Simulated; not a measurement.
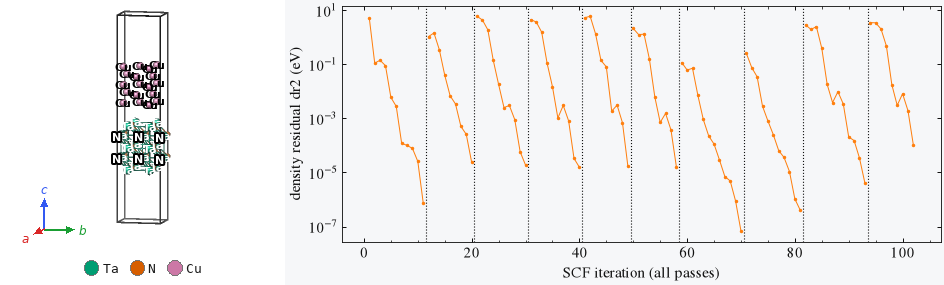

Beside the plot: the structure.

The plot shows the SCF iterations of a calculation: density residual dr2. Each stretch between dotted lines is the SCF of one geometry step of a relaxation. The starting density is a sum of atomic densities corrected by a trained network.

Program: an electronic-structure code.

```
crystal:
  lattice:
    - [4.4172695489, 0.0, 0.0]
    - [0.0, 6.2469625047, 0.0]
    - [0.0, 0.0, 29.4995631246]
  atoms:
    - { symbol: Ta, position: [0.0, 0.25, 0.2542410533] }
    - { symbol: Ta, position: [0.0, 0.75, 0.2542410533] }
    - { symbol: "N", position: [0.5, 0.75, 0.2542410533] }
    - { symbol: "N", position: [0.5, 0.25, 0.2542410533] }
    - { symbol: Ta, position: [0.5, 0.5, 0.3071821975] }
    - { symbol: Ta, position: [0.5, 0.0, 0.3071821975] }
    - { symbol: "N", position: [0.0, 0.0, 0.3071821975] }
    - { symbol: "N", position: [0.0, 0.5, 0.3071821975] }
    - { symbol: Ta, position: [0.0, 0.75, 0.3601233417] }
    - { symbol: Ta, position: [0.0, 0.25, 0.3601233417] }
    - { symbol: "N", position: [0.5, 0.25, 0.3601233417] }
    - { symbol: "N", position: [0.5, 0.75, 0.3601233417] }
    - { symbol: Ta, position: [0.5, 0.0, 0.413064486] }
    - { symbol: Ta, position: [0.5, 0.5, 0.413064486] }
    - { symbol: "N", position: [0.0, 0.5, 0.413064486] }
    - { symbol: "N", position: [0.0, 0.0, 0.413064486] }
    - { symbol: Ta, position: [0.0, 0.25, 0.4660056302] }
    - { symbol: Ta, position: [0.0, 0.75, 0.4660056302] }
    - { symbol: "N", position: [0.5, 0.75, 0.4660056302] }
    - { symbol: "N", position: [0.5, 0.25, 0.4660056302] }
    - { symbol: Cu, position: [0.0, 0.75, 0.5707529442] }
    - { symbol: Cu, position: [0.3333333333, 0.4166666667, 0.5707529442] }
    - { symbol: Cu, position: [0.6666666667, 0.0833333333, 0.5707529442] }
    - { symbol: Cu, position: [0.4991928522, 0.7502644188, 0.6145044448] }
    - { symbol: Cu, position: [0.8325261855, 0.4169310855, 0.6145044448] }
    - { symbol: Cu, position: [0.1658595188, 0.0835977522, 0.6145044448] }
    - { symbol: Cu, position: [0.9983857043, 0.7505288376, 0.6582559454] }
    - { symbol: Cu, position: [0.3317190376, 0.4171955043, 0.6582559454] }
    - { symbol: Cu, position: [0.665052371, 0.083862171, 0.6582559454] }
    - { symbol: Cu, position: [0.4975785565, 0.7507932565, 0.7020074461] }
    - { symbol: Cu, position: [0.8309118898, 0.4174599231, 0.7020074461] }
    - { symbol: Cu, position: [0.1642452231, 0.0841265898, 0.7020074461] }
    - { symbol: Cu, position: [0.9967714086, 0.7510576753, 0.7457589467] }
    - { symbol: Cu, position: [0.3301047419, 0.417724342, 0.7457589467] }
    - { symbol: Cu, position: [0.6634380753, 0.0843910086, 0.7457589467] }
basis:
  ecutwfc: 420
kpoints:
  mp_grid: { grid: [8, 6, 1] }
hamiltonian:
  xc: pbe
scf:
  occupations: { method: gaussian, width: 0.1 }
output:
  forces: true
  eigenvalues: true
  populations: true
  write_density: true
  write_potential: true
  elf: true
  volumetric_format: npy
relax:
  adjacent_minimum: "off"
  f_tol: 0.03
  max_steps: 70
efield:
  axis: 3
  dipole_correction: true
  ramp_width: 0.04
```

Run as:
```bash
dft run input.yaml --threads 8 --pin off --max-ram 20480MiB --backend cpu --events-out ev --progress --plain --runs-dir out
```

Q: How did this run end?

A: It did not finish: the time limit cut it off after 102 iterations in all. There are 10 passes, of 11, 9, 10, 10, 9, 9, 12, 11, 12 and 9 iterations. In pass 10, the residual is still falling at the last step (down to 10⁻⁴).

Run time: a run of the PBE relaxation behind this (35 atoms in its input) was stopped at its time limit after 29 min of wall time on 8 threads of Intel Xeon Platinum 8259CL (Skylake/Cascade Lake), with a peak memory of 9.9 GiB. The host was shared with other jobs. The program was a development build.
